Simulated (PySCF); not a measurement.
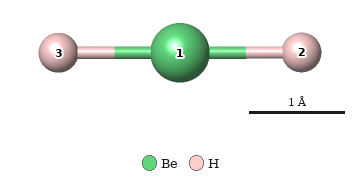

Figure 1. The input geometry (ball-and-stick view, seen on its broad side; atoms are numbered from 1 in the order of the input). Sticks mark near contacts. Bond lengths as drawn: Be–H 1.28 Å.

## BeH₂: single-point calculation

System: BeH₂.
Method: RPA (PBE)/def2-SVP, RKS (PySCF 2.14.0).

The geometry comes from this level: GFN2-xTB.

### Input file (calc.py)
```python
from pyscf import gto, dft
from pyscf.gw.rpa import RPA

mol = gto.Mole()
mol.atom = '''
Be    -0.000840    -0.000480    -0.000030
H     -0.018180    -0.022770     1.279120
H      0.019030     0.023250    -1.279100
'''
mol.spin = 0
mol.verbose = 4
mol.max_memory = 1860
mol.basis = 'def2-svp'
mol.build()

ks = dft.RKS(mol, xc='pbe')
ks.conv_tol = 1e-10
ks.grids.level = 5
ks.kernel()
if not ks.converged:
    ks = ks.newton().run(ks.mo_coeff, ks.mo_occ)

rpa = RPA(ks)
rpa.kernel()
e_exx = ks.to_hf().energy_tot(ks.make_rdm1())
e_tot = e_exx + rpa.e_corr
print('E = %.10f Eh' % e_tot)
```

Machine: 1 thread of Arm Neoverse V2, 24 GiB of memory available, shared host.

Command:
```bash
OMP_NUM_THREADS=1 python calc.py
```

### Log
```
PySCF version 2.14.0

[INPUT] num. atoms = 3
[INPUT] num. electrons = 6
[INPUT] charge = 0
[INPUT] spin (= nelec alpha-beta = 2S) = 0
[INPUT] symmetry False subgroup None
[INPUT] Mole.unit = angstrom
[INPUT] Symbol           X                Y                Z      unit          X                Y                Z       unit  Magmom
[INPUT]  1 Be    -0.000840000000  -0.000480000000  -0.000030000000 AA   -0.001587369945  -0.000907068540  -0.000056691784 Bohr   0.0
[INPUT]  2 H     -0.018180000000  -0.022770000000   1.279120000000 AA   -0.034355220945  -0.043029063856   2.417186480454 Bohr   0.0
[INPUT]  3 H      0.019030000000   0.023250000000  -1.279100000000 AA    0.035961488150   0.043936132396  -2.417148685931 Bohr   0.0

nuclear repulsion = 3.5155697576692
number of shells = 11
number of NR pGTOs = 33
number of NR cGTOs = 19
basis = def2-svp
ecp = {}

******** <class 'pyscf.dft.rks.RKS'> ********
method = RKS
initial guess = minao
damping factor = 0
level_shift factor = 0
DIIS = <class 'pyscf.scf.diis.CDIIS'>
diis_start_cycle = 1
diis_space = 8
diis_damp = 0
SCF conv_tol = 1e-10
SCF conv_tol_grad = None
SCF max_cycles = 50
direct_scf = True
direct_scf_tol = 1e-13
XC library pyscf.dft.libxc version 7.0.0
    S. Lehtola, C. Steigemann, M. J.T. Oliveira, and M. A.L. Marques.,  SoftwareX 7, 1–5 (2018)
XC functionals = pbe
    J. P. Perdew, K. Burke, and M. Ernzerhof.,  Phys. Rev. Lett. 77, 3865 (1996)
    J. P. Perdew, K. Burke, and M. Ernzerhof.,  Phys. Rev. Lett. 78, 1396 (1997)
    J. P. Perdew, K. Burke, and M. Ernzerhof.,  Phys. Rev. Lett. 77, 3865 (1996)
    J. P. Perdew, K. Burke, and M. Ernzerhof.,  Phys. Rev. Lett. 78, 1396 (1997)
radial grids:
    Treutler-Ahlrichs [JCP 102, 346 (1995); DOI:10.1063/1.469408] (M4) radial grids

becke partition: Becke, JCP 88, 2547 (1988); DOI:10.1063/1.454033
pruning grids: <function nwchem_prune>
grids dens level: 5
symmetrized grids: False
atomic radii adjust function: <function treutler_atomic_radii_adjust>
small_rho_cutoff = 0
Set gradient conv threshold to 1e-05
Initial guess from minao.
tot grids = 89200
init E= -15.6806695775086
  HOMO = -0.353545690579133  LUMO = -0.0923602712503789  gap/eV = 7.10722
cycle= 1 E= -15.8309042812147  delta_E= -0.15  |g|= 0.146  |ddm|= 1.59
  HOMO = -0.24620780997467  LUMO = -0.0459495922077272  gap/eV = 5.44930
cycle= 2 E= -15.8393037791653  delta_E= -0.0084  |g|= 0.0624  |ddm|= 0.323
  HOMO = -0.278019742121689  LUMO = -0.0572664505262206  gap/eV = 6.00700
cycle= 3 E= -15.8413783875116  delta_E= -0.00207  |g|= 0.00152  |ddm|= 0.108
  HOMO = -0.277872596414462  LUMO = -0.0574011994332476  gap/eV = 5.99933
cycle= 4 E= -15.8413794784916  delta_E= -1.09e-06  |g|= 0.000361  |ddm|= 0.00432
  HOMO = -0.277699226306825  LUMO = -0.0572546911737366  gap/eV = 5.99860
cycle= 5 E= -15.8413795564595  delta_E= -7.8e-08  |g|= 8.83e-06  |ddm|= 0.000954
  HOMO = -0.277705194932107  LUMO = -0.0572593577340404  gap/eV = 5.99864
cycle= 6 E= -15.8413795565005  delta_E= -4.1e-11  |g|= 1.88e-07  |ddm|= 2.16e-05
  HOMO = -0.277705268955661  LUMO = -0.0572594145106625  gap/eV = 5.99864
Extra cycle  E= -15.8413795565006  delta_E= -5.33e-14  |g|= 7.83e-08  |ddm|= 3.81e-07
converged SCF energy = -15.8413795565006

******** <class 'pyscf.gw.rpa.RPA'> ********
method = RPA
nocc = 3  nmo = 19
mem_avail = 1716.89  mem_blk = 0.00  auxlen = 55

******** <class 'pyscf.df.df.DF'> ********
auxbasis = auxmol.basis = {'H': 'def2-svp-ri', 'Be': 'def2-svp-ri'}
Lowest orbital energy difference:  2.2045e-01
E(RPA) = -15.8989971557743  E_corr = -0.108950244724448  E_hf = -15.7900469110499
E = -15.8578031834 Eh
```

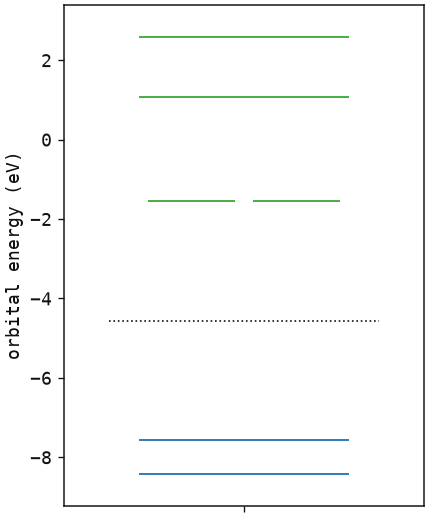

Figure 2. Orbital energies near the frontier (SCF reference); the dotted line parts filled from empty levels, and levels within 0.02 eV of each other stand side by side. Highest filled −7.56 eV, lowest empty −1.56 eV, 6.00 eV apart.

### Results in brief

- outcome: converged
- total energy: −15.857803 hartree
- SCF energy: −15.841380 hartree
- correlation energy: −0.108950 hartree
- basis functions: 19
- HOMO of the SCF reference: −7.56 eV
- LUMO of the SCF reference: −1.56 eV
- wall time: 1.2 s
- peak memory: 0.17 GiB
